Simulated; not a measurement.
**Single-point calculation, with input and output: Ag₃H₄ (charge −1)**

System: Ag₃H₄, charge −1, multiplicity 3.
Method: UKS r2SCAN-D4/def2-TZVPD.

The geometry comes from this level: PBE0-D4/def2-TZVP.

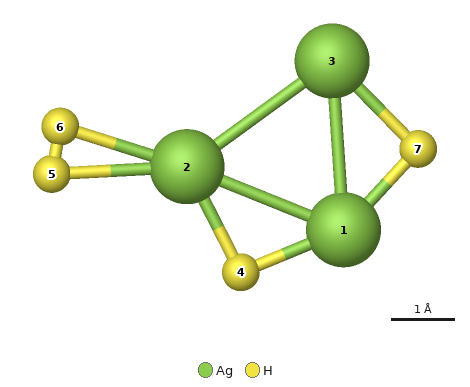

Fig. 1: The structure as given in the input (ball-and-stick view, seen on its broad side; atoms are numbered from 1 in the order of the input). Sticks mark near contacts. Bond lengths as drawn: Ag–Ag 2.69 to 2.86 Å, Ag–H 1.75 to 2.16 Å and H–H 0.77 Å.

## Summary

```csv
quantity,value
outcome,converged
total energy,−12068.7757 eV
mean-field energy,−12068.7081 eV
dispersion energy,−0.0676 eV
⟨S²⟩,2.012
SCF solution under orbital rotations,stable
HOMO (either spin),1.66 eV
LUMO (either spin),1.01 eV
hardware,"4 threads of Arm Neoverse N1, 40 GiB of memory available, shared host"
wall time,33 s (CPU time 2.1 min)
peak memory,0.52 GiB
```

The highest filled orbital lies above zero: either the extra electron isn't bound at this level, or the self-interaction error of the functional lifts the level.

## The input
```yaml
crystal:
  periodic: [false, false, false]
  atoms:
    - {symbol: Ag, position_ang: [-1.033520, -1.711032, 0.255121]}
    - {symbol: Ag, position_ang: [0.054581, 0.723757, -0.152175]}
    - {symbol: Ag, position_ang: [1.644681, -1.564003, 0.499118]}
    - {symbol: H, position_ang: [-1.646481, -0.098618, -0.152309]}
    - {symbol: H, position_ang: [0.015793, 2.841100, -0.599195]}
    - {symbol: H, position_ang: [0.761243, 2.701529, -0.486563]}
    - {symbol: H, position_ang: [0.203713, -2.892744, 0.636004]}
basis:
  gaussian: {orbitals: def2-TZVPD, initial_orbitals: start.molden}
total_charge: -1
magnetization: {spin_polarized: true, initial_magnetization: 2}
hamiltonian: {xc: r2scan, dispersion: d4}
scf: {omitted_lower_state_checks: [starts]}
output: {orbitals: {seedname: orbitals}}
```

Launched with:
```bash
dft run in.yaml --threads 4 --pin off --events-out ev --progress --plain --max-ram 3916MiB
```

## Log
```
Functional definition: r2SCAN
  name "r2SCAN"
  cite "Furness, Kaplan, Ning, Perdew & Sun, J. Phys. Chem. Lett. 11, 8208 (2020) doi:10.1021/acs.jpclett.0c02405"
  cite "Furness, Kaplan, Ning, Perdew & Sun, J. Phys. Chem. Lett. 11, 9248 (2020) doi:10.1021/acs.jpclett.0c03077"
  parent r2scan
  parameter k0 = 0.174
  parameter k1 = 0.065
  parameter a1 = 4.9479
  exchange = r2scan_x(k0 = k0, k1 = k1, a1 = a1)
  correlation = r2scan_c
these checks for a lower state are left out or cut short: starts
1263 factors; their error is unknown
mean field evaluation 1: about -12068.6284 eV, gradient 3.5e0 eV
mean field evaluation 2: about -12068.7083 eV, gradient 1.2e-1 eV
mean field evaluation 4: about -12068.7081 eV, gradient 2.3e-3 eV
mean field evaluation 8: about -12068.7081 eV, gradient 2.2e-5 eV
mean field -12068.70805277 eV, -443.5168404751 hartree, gradient 5.8e-6 eV, S^2 2.012299; 0 other end points of the search recorded, 0 dependent functions left out
reference -12068.70808039 eV, -443.5168414903 hartree; 32, 30 occupied and 124, 126 virtual orbitals, 1263 factors
Total energy: -12068.77572176 eV, -443.5193272645 hartree
Checks for a lower state left out: starts
```

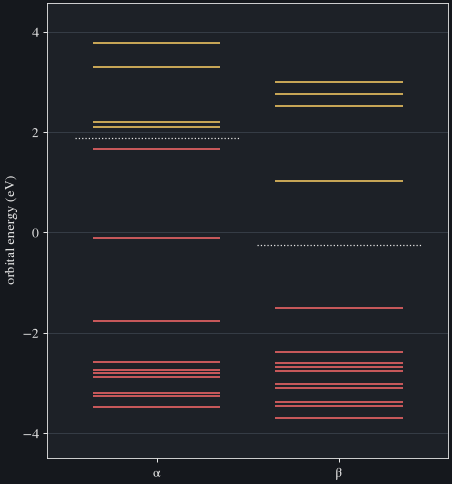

Fig. 2: Orbital energies near the frontier for α and β spins; the dotted line parts filled from empty levels, and levels within 0.02 eV of each other stand side by side. α: highest filled 1.66 eV, lowest empty 2.10 eV, 0.44 eV apart; β: highest filled −1.50 eV, lowest empty 1.01 eV, 2.51 eV apart.
